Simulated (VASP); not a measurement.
# Where the states of LiNbO₃ lie

LiNbO₃ in the trigonal space group R3c, a = 5.064 Å and c = 13.675 Å. An LDA calculation by VASP (8 × 8 × 8 k-points). The cell was relaxed with LDA. Zero is the top of the valence band.

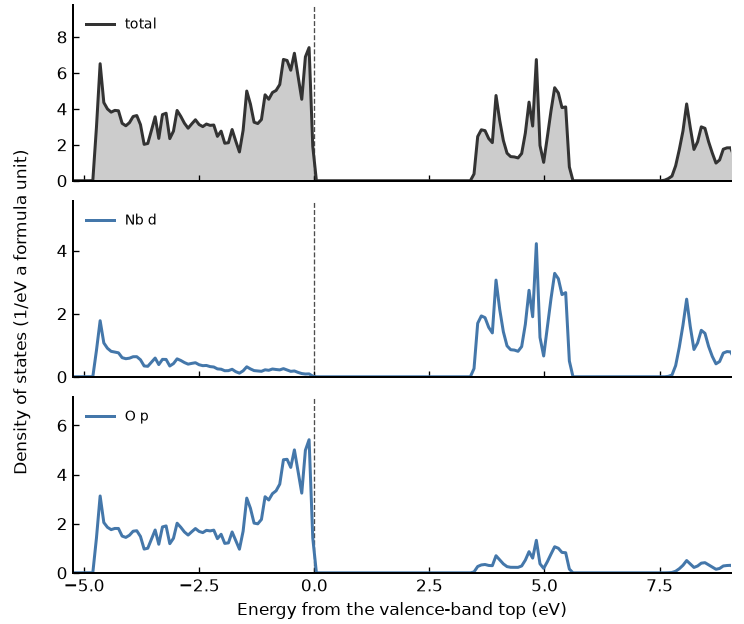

**How wide is the gap?** 3.46 eV.

**Which orbitals make up the uppermost eV of the valence band?** Mostly O p (about 70 %).

**And the first eV of empty states?** Mostly Nb d (about 65 %), then O p (15 %).

Gaps from LDA tend to fall short of measured ones. The curves by orbital and the shares of the total count only what lies inside spheres round the atoms; the rest lies between them.

The run (VASP, SCF and DOS, LDA, LiNbO3, 10 atoms, k-mesh 8×8×8, cutoff 650 eV) took 1.8 min on 8 MPI ranks of Intel Xeon Platinum 8259CL at 2.50GHz (Skylake/Cascade Lake), shared host.
